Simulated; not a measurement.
Geometry relaxation of TlPd3

TlPd3 (I4/mmm, 4 atoms in the cell), computed with DFT PBEsol, scalar-relativistic, plane waves, PAW, no spin polarisation.

The structure derives from an entry of the Crystallography Open Database. It belongs to a series of runs on one base structure; here: relaxed again at 25 GPa on a finer mesh. Figures and captions count atoms from 1; the log counts them from 0 in places.

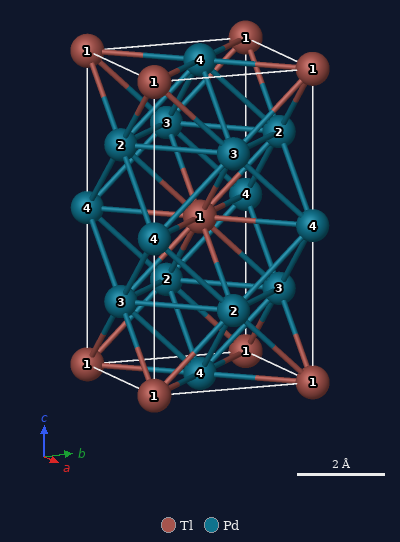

Fig. 1: The starting structure (ball-and-stick view of the cell 2 times as large as that of the calculation, set on its symmetry axes, seen slightly off an axis; atoms are numbered from 1 in the order of the input). An atom can appear more than once, as a periodic image. Near neighbours in the periodic cell (some may lie outside the picture): Tl has 12 Pd at 2.70 to 2.80 Å; Pd has 8 Pd at 2.70 to 2.80 Å and 4 Tl at 2.70 to 2.80 Å.

### The input
```yaml
crystal:
  lattice:
    - [-1.9781999006, 1.9781999006, 3.6810641191]
    - [1.9781999006, -1.9781999006, 3.6810641191]
    - [1.9781999006, 1.9781999006, -3.6810641191]
  atoms:
    - { symbol: Tl, position: [0.0, 0.0, 0.0] }
    - { symbol: Pd, position: [0.75, 0.25, 0.5] }
    - { symbol: Pd, position: [0.25, 0.75, 0.5] }
    - { symbol: Pd, position: [0.5, 0.5, 0.0] }
basis:
  ecutwfc: 420
kpoints:
  mp_grid: { grid: [16, 16, 16] }
hamiltonian:
  xc: pbesol
scf:
  occupations: { method: fermi_dirac, width: 0.15 }
output:
  forces: true
  stress: true
  eigenvalues: true
relax:
  adjacent_minimum: "off"
  f_tol: 0.001
  max_steps: 60
  cell: { stress_tol: 0.02, p_target: 25.0 }
```

Run as:
```bash
dft run input.yaml --threads 1 --pin off --max-ram 3072MiB --backend cpu --events-out ev --progress --plain --runs-dir out
```

### What the program printed
```
band count auto-derived: 42 (N_el = 67.0; filled up to band 34; 41 by the electrons, moments and atoms)
Engine: dft, aarch64-unknown-linux-gnu
Pseudopotentials: kind: paw
Pseudopotential: Tl, paw, valence charge 13, recommended cutoff 420 eV (normal), Tl.paw
Pseudopotential: Pd, paw, valence charge 18, recommended cutoff 420 eV (normal), Pd.paw
Functional definition: PBEsol
  exchange = pbesol_x
  correlation = pbesol_c
Crystal: 4 atoms, lattice volume = 57.620 Å³
Basis set: ecut = 420 eV, 1121 PW (Γ), exchange–correlation on 64×64×64 points (8 copies of the dense FFT grid, shifted against one another)
Bands: 42, of which v1, the nominal top of the filled ones, is band 34 counted from 1 (33 counted from 0)
Symmetry: 16 space group operations
Space group: I4/mmm (ITA 139), of the structure as read, at distance tolerance 3.9e-5 Å
k-points: 349 of 4096
Non-local potential: Tl, projectors of the file, l = 0: 2, l = 1: 2, l = 2: 2, l = 3: 1
Non-local potential: Pd, projectors of the file, l = 0: 2, l = 1: 2, l = 2: 2, l = 3: 1
PAW form: soft (Blöchl's): semilocal exchange-correlation on the pseudo side does not see the compensation charge
PAW frozen core: Tl, regenerated for the run's functional, and the local potential with it (the file was generated under x = pbe(κ = 0.804, μ = 0.2195149727645171), c = pbe(β = 0.06672455060314922))
PAW frozen core: Pd, regenerated for the run's functional, and the local potential with it (the file was generated under x = pbe(κ = 0.804, μ = 0.2195149727645171), c = pbe(β = 0.06672455060314922))
PAW one-centre angular grid: Tl, 590 points (default); XC on 64 Gauss nodes
PAW one-centre angular grid: Pd, 590 points (default); XC on 64 Gauss nodes
Initial density: superposition of atomic densities (neutral atoms: chi_scale 0, normalization atom), corrected by the library's trained network
Initial wavefunctions: pseudopotential atomic-orbital guess
Functional: x = pbesol(κ = 0.804, μ = 0.12345679012345678), c = pbesol(β = 0.046)
SCF iter   1: F=—  HF=-32016.155276 eV  |F-HF|=—  |Δ(HF+E_count)|=         —  Δρ=1.27e-2  dr2=9.39e-2  ethr=1.77e-3  ⟨swp⟩=5.9  Hψ=56815  notcnv=0  defer=116
preconditioner: auto → Kerker (q_TF=auto, 2.798 Å⁻¹)  [metal: Δε(μ)=0.014 eV  Ē_g=12.622 eV  σ=0.150 eV  W_gap=0.02  n_scr=14 (ndim 8)  ℏωp=32.1 eV  f_vac=0.000  D(μ)=1.82/eV (n_scr^D=14)]
SCF iter   2: F=—  HF=-32016.136334 eV  |F-HF|=—  |Δ(HF+E_count)|=   1.89e-2  Δρ=5.22e-3  dr2=1.70e-2  ethr=1.40e-4  ⟨swp⟩=1.0  Hψ=17451  notcnv=0  defer=119
SCF iter   3: F=—  HF=-32016.132029 eV  |F-HF|=—  |Δ(HF+E_count)|=   4.31e-3  Δρ=1.01e-3  dr2=7.10e-4  ethr=2.53e-5  ⟨swp⟩=2.1  Hψ=17988  notcnv=0  defer=119
SCF iter   4: F=—  HF=-32016.131854 eV  |F-HF|=—  |Δ(HF+E_count)|=   1.75e-4  Δρ=2.27e-4  dr2=3.25e-5  ethr=1.06e-6  ⟨swp⟩=2.3  Hψ=18734  notcnv=0  defer=119
SCF iter   5: F=—  HF=-32016.131841 eV  |F-HF|=—  |Δ(HF+E_count)|=   1.28e-5  Δρ=4.67e-5  dr2=2.15e-6  ethr=4.85e-8  ⟨swp⟩=2.4  Hψ=21328  notcnv=0  defer=119
SCF iter   6: F=—  HF=-32016.131840 eV  |F-HF|=—  |Δ(HF+E_count)|=   6.04e-7  Δρ=1.48e-5  dr2=1.20e-7  ethr=3.21e-9  ⟨swp⟩=2.1  Hψ=19396  notcnv=0  defer=119
SCF iter   7: F=-32016.131840 eV  HF=-32016.131840 eV  |F-HF|=5.01e-9  |Δ(HF+E_count)|=   2.18e-8  Δρ=3.84e-6  dr2=7.78e-9  ethr=1.49e-10  ⟨swp⟩=8.5  Hψ=56836  notcnv=0
SCF 1 converged in 7 iterations: F = -32016.131840 eV  dr2 = 7.78e-9
  greatest PAW one-centre occupation: 0.999 electrons in one spin orbital (limit 2), on the Pd atom at site 3 (counted from 0), in its partial waves of l = 0
relax step   1: F+E_penalty+E_count = -32016.13184018 eV  Δ(F+E_penalty+E_count) = +0.000e0 eV  max|allowed force component| = 1.084e-18 eV/Å  Δτ_max = 0.0000 Å  P = +25.000 GPa  Ω = 57.620 Å³  (7 SCF iters, dr2 threshold 1.00e-7 eV, accepted)
Initial density: handed on by an earlier stage of this run
Initial wavefunctions: pseudopotential atomic-orbital guess (no wavefunctions were taken with the density)
iter 1 solved again at ethr=7.72e-9 eV; its pass at ethr=3.10e-3 eV (dr2=5.17e-6 eV) is discarded
SCF iter   1: F=—  HF=-32016.131841 eV  |F-HF|=—  |Δ(HF+E_count)|=         —  Δρ=3.86e-6  dr2=7.88e-9  ethr=7.72e-9  ⟨swp⟩=3.4  Hψ=97164  notcnv=0
preconditioner: auto → Kerker (q_TF=auto, 2.798 Å⁻¹)  [metal: Δε(μ)=0.005 eV  Ē_g=12.644 eV  σ=0.150 eV  W_gap=0.01  n_scr=14 (ndim 8)  ℏωp=32.1 eV  f_vac=0.000  D(μ)=1.72/eV (n_scr^D=14)]
SCF iter   2: F=—  HF=-32016.131840 eV  |F-HF|=—  |Δ(HF+E_count)|=   6.12e-7  Δρ=1.96e-6  dr2=1.95e-9  ethr=1.18e-11  ⟨swp⟩=2.0  Hψ=24777  notcnv=0
SCF iter   3: F=—  HF=-32016.131840 eV  |F-HF|=—  |Δ(HF+E_count)|=  2.00e-10  Δρ=5.10e-7  dr2=1.39e-10  ethr=2.92e-12  ⟨swp⟩=2.1  Hψ=22047  notcnv=0
iter 4 did not close the SCF: its close was put off for the readings that it lacked (scf_convergence_deferred on its scf_iter line)
SCF iter   4: F=-32016.131840 eV  HF=-32016.131840 eV  |F-HF|=1.09e-11  |Δ(HF+E_count)|=    0.00e0  Δρ=8.33e-8  dr2=5.79e-12  ethr=1.00e-12  ⟨swp⟩=1.0  Hψ=14658  notcnv=0
iter 5 did not close the SCF: its close was put off for the readings that it lacked (scf_convergence_deferred on its scf_iter line)
SCF iter   5: F=-32016.131840 eV  HF=-32016.131840 eV  |F-HF|=3.64e-12  |Δ(HF+E_count)|=  3.64e-12  Δρ=2.43e-8  dr2=5.39e-13  ethr=1.00e-12  ⟨swp⟩=1.0  Hψ=14658  notcnv=0
iter 6 did not close the SCF: its close was put off for the readings that it lacked (scf_convergence_deferred on its scf_iter line)
SCF iter   6: F=-32016.131840 eV  HF=-32016.131840 eV  |F-HF|=7.28e-12  |Δ(HF+E_count)|=  3.64e-12  Δρ=7.66e-9  dr2=4.26e-14  ethr=1.00e-12  ⟨swp⟩=1.0  Hψ=14658  notcnv=0
iter 7 did not close the SCF: its close was put off for the readings that it lacked (scf_convergence_deferred on its scf_iter line)
SCF iter   7: F=-32016.131840 eV  HF=-32016.131840 eV  |F-HF|=1.09e-11  |Δ(HF+E_count)|=    0.00e0  Δρ=2.11e-9  dr2=2.01e-15  ethr=1.00e-12  ⟨swp⟩=1.0  Hψ=14658  notcnv=0
SCF iter   8: F=-32016.131840 eV  HF=-32016.131840 eV  |F-HF|=0.00e0  |Δ(HF+E_count)|=    0.00e0  Δρ=5.38e-10  dr2=1.80e-16  ethr=1.00e-12  ⟨swp⟩=2.0  Hψ=37501  notcnv=0
SCF 2 converged in 8 iterations: F = -32016.131840 eV  dr2 = 1.80e-16
relax step   2: F+E_penalty+E_count = -32016.13184019 eV  Δ(F+E_penalty+E_count) = -3.805e-9 eV  max|allowed force component| = 1.735e-18 eV/Å  Δτ_max = 0.0000 Å  P = +25.000 GPa  Ω = 57.620 Å³  stress off target by 1.64e-2 GPa  SCF on the basis re-selected at this cell (its energy is not comparable with the rows above)  (8 SCF iters)
```

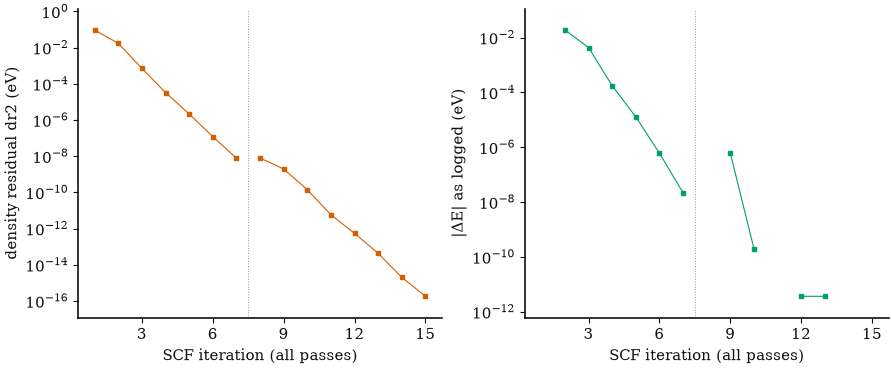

Fig. 2: Convergence of the self-consistent field: density residual dr2 and size of the energy change against the SCF iteration. The dotted lines part the SCF passes of the relaxation: geometry steps, rejected trials and re-solves on a re-selected basis. The passes take 7 and 8 iterations.

```
basis re-selected at this cell: Δ(F+E_penalty+E_count) = -3.805e-9 eV, ΔP = +0.000 GPa vs the last step (what re-selecting the basis moved, of the pressure what is left beyond the Pulay correction that the steps carried, after the strain that the cell walked since its last selection, with what the two solves' SCF thresholds leave and, on support functions, any second-order correction that the steps lacked; it is no measure of the basis error at this ecutwfc). This SCF's stress stands 1.64e-2 GPa from its target on what of the cell is left free (relax.cell.stress_tol is 2.00e-2 GPa) and its largest allowed force component is 1.73e-18 eV/Å (relax.f_tol is 1.00e-3 eV/Å): within both
SCF converged after 8 iterations
Free energy (F): -32016.131840 eV
Harris-Foulkes:  -32016.131840 eV  (|F-HF|=0.00e0)
Internal energy: -32015.994409 eV  (E = F + TS)
E sigma→0 (E₀):  -32016.063124 eV
Entropy (-TS):   -0.137431 eV (-34.358 meV/atom)
Fermi energy:    21.327029 eV
--- Per-component energies (eV) ---
  E_band       = -202.359633
  E_kinetic    = 1896.591883
  E_local      = -5787.884473  (includes V_loc(G=0)·N_el)
  E_nonlocal   = 979.499506
  E_hartree    = 2384.158885
  E_xc         = -737.069544
  E_vxc        = -783.285426  (∫ρ·V_xc dr)
  E_paw        = -21080.667220  (= ΣΔE_a)
  E_vpaw       = -1275.599574  (= ΣTr[D̂ρ^β])
  E_aug_tail   = 0.000680  (compensation charges beyond the density's cutoff)
  E_ewald      = -9671.569963
  E_core_change = 0.945837  (= ΣΔE_core)
  E_smearing   = -0.137431  (= −TS)
  E_closure    = 0.000000  (closes the sum)
  Σ components = -32016.131840   (vs F -32016.131840, Δ=0.00e0)
--- Forces (eV/Å), atoms counted from 1 ---
  atom   1  Tl     0.00000000     0.00000000    -0.00000000
  atom   2  Pd     0.00000000     0.00000000     0.00000000
  atom   3  Pd    -0.00000000     0.00000000     0.00000000
  atom   4  Pd     0.00000000     0.00000000     0.00000000
  max |Σ_I F_I| component: 3.47e-18 eV/Å
--- Stress (GPa, compression-positive) ---
       24.992012       0.000000       0.000000
        0.000000      24.992012       0.000000
        0.000000      -0.000000      25.016391
  P = ⅓ Tr σ = 25.0001 GPa (250.001 kbar)
--- Band table (eV; the first three rows and the last of 349) ---
  k-point 0: bands = ["-62.9632", "-62.9268", "-62.7638", "-28.8617", "-28.7997", "-28.7997", "-28.7642", "-28.6885", "-28.6885", "-28.5350", "-28.5350", "-28.4332", "9.4634", "9.4634", "9.4928", "9.5732", "9.5732", "10.8017", "16.1431", "16.4274", "16.7453", "16.7761", "16.7761", "17.6889", "17.6889", "18.1383", "19.5238", "19.5943", "19.9697", "20.3289", "20.4443", "20.4443", "21.0908", "23.3705", "25.7959", "27.5217", "27.5217", "28.9466", "28.9466", "30.2051", "30.5006", "31.1264"]
  k-point 1: bands = ["-62.9624", "-62.9273", "-62.7640", "-28.8612", "-28.8001", "-28.7927", "-28.7711", "-28.6917", "-28.6828", "-28.5394", "-28.5339", "-28.4334", "9.4776", "9.4777", "9.5049", "9.5664", "9.5757", "10.8845", "16.1999", "16.4336", "16.5603", "16.8268", "16.9093", "17.6717", "17.6884", "18.1302", "19.5116", "19.5838", "19.9610", "20.1615", "20.2553", "20.3609", "21.0363", "23.7628", "25.4230", "27.0996", "28.1903", "28.3021", "28.4750", "30.8160", "30.9742", "31.1950"]
  k-point 2: bands = ["-62.9601", "-62.9290", "-62.7646", "-28.8602", "-28.8006", "-28.7870", "-28.7724", "-28.7017", "-28.6700", "-28.5510", "-28.5310", "-28.4341", "9.5003", "9.5179", "9.5468", "9.5480", "9.5820", "11.1305", "16.1662", "16.3643", "16.5748", "16.9761", "17.0542", "17.6204", "17.6955", "18.1134", "19.4473", "19.5661", "19.5761", "19.9351", "20.0549", "20.1254", "20.9298", "24.6734", "24.9279", "26.1807", "27.1511", "27.9304", "29.4315", "30.1026", "31.5159", "31.9787"]
  k-point 348: bands = ["-62.9569", "-62.9270", "-62.7699", "-28.8492", "-28.8492", "-28.8025", "-28.7563", "-28.6280", "-28.6280", "-28.5449", "-28.5449", "-28.5039", "9.2635", "9.4628", "9.4628", "9.4709", "9.5768", "12.5031", "15.0825", "16.5323", "16.7753", "16.8969", "16.8969", "17.1241", "18.9303", "18.9303", "18.9440", "19.1805", "20.0746", "20.1039", "20.7648", "20.9479", "20.9479", "21.0851", "21.8921", "21.8921", "27.8838", "30.0326", "32.3846", "32.6718", "32.6718", "33.7952"]
--- Relaxed structure (1 steps of the walk, 1 accepted, 1 SCFs on fresh bases) ---
  F+E_penalty+E_count = -32016.13184019 eV   max|allowed force component| = 1.735e-18 eV/Å   (the final SCF, on the basis selected at the relaxed cell)
  cell:  # Å, volume = 57.6201 Å³
    - [-1.9781999006, 1.9781999006, 3.6810641191]
    - [1.9781999006, -1.9781999006, 3.6810641191]
    - [1.9781999006, 1.9781999006, -3.6810641191]
  atoms:
    - { symbol: Tl, position: [0.0, 0.0, 0.0] }
    - { symbol: Pd, position: [0.75, 0.24999999999999997, 0.5] }
    - { symbol: Pd, position: [0.24999999999999997, 0.75, 0.5] }
    - { symbol: Pd, position: [0.49999999999999994, 0.49999999999999994, 0.0] }
```

### Trajectory as extended XYZ (Å, eV, eV/Å), 2 frames, from step=1 to step=2
```
4
Lattice="-1.9782 1.9782 3.6811 1.9782 -1.9782 3.6811 1.9782 1.9782 -3.6811" Properties=species:S:1:pos:R:3:forces:R:3 step=1 energy=-32016.13184 pressure_GPa=25.00
Tl    0.0000    0.0000    0.0000    0.0000   0.0000   0.0000
Pd    0.0000    1.9782    1.8405    0.0000   0.0000   0.0000
Pd    1.9782    0.0000    1.8405    0.0000   0.0000   0.0000
Pd    0.0000    0.0000    3.6811    0.0000   0.0000   0.0000
4
Lattice="-1.9782 1.9782 3.6811 1.9782 -1.9782 3.6811 1.9782 1.9782 -3.6811" Properties=species:S:1:pos:R:3:forces:R:3 step=2 energy=-32016.13184 pressure_GPa=25.00
Tl    0.0000    0.0000    0.0000    0.0000   0.0000   0.0000
Pd    0.0000    1.9782    1.8405    0.0000   0.0000   0.0000
Pd    1.9782    0.0000    1.8405    0.0000   0.0000   0.0000
Pd    0.0000    0.0000    3.6811    0.0000   0.0000   0.0000
```

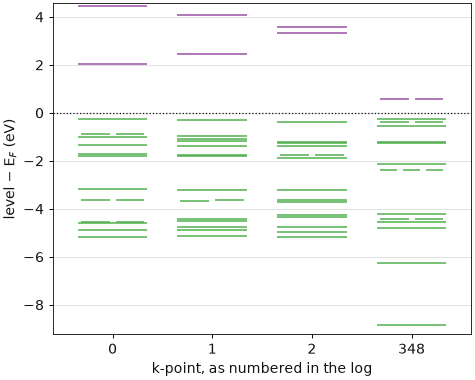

Fig. 3: Kohn–Sham levels near the Fermi level (dotted) at the few k-points that the log prints; levels within 0.02 eV of each other stand side by side. The system is metallic on the full mesh.

### Results in brief

| quantity | value |
| --- | --- |
| outcome | converged |
| space group (tolerance 0.01 Å) | I4/mmm (139) |
| electrons treated | 67 |
| free energy | −32016.1318 eV |
| Fermi energy | 21.327 eV |
| gap on the k-point mesh | none (metallic) |
| pressure | 25.00 GPa |
| final volume | 57.62 Å³ |
| largest force (length of the vector) at the end | under 0.001 eV/Å |
| final cell | a = 4.624 Å, b = 4.624 Å, c = 4.624 Å, α = 129.34°, β = 129.34°, γ = 74.47° |
| hardware | 1 thread of Arm Neoverse V2, 24 GiB of memory available, shared host |
| wall time | 86 s |
| peak memory | 0.8 GiB |

Results for this metal are sensitive to the k-point mesh. Spin–orbit coupling is left out, which matters for Tl. The cell was relaxed to the target pressure of the input; what is minimised is then the enthalpy E + pV.
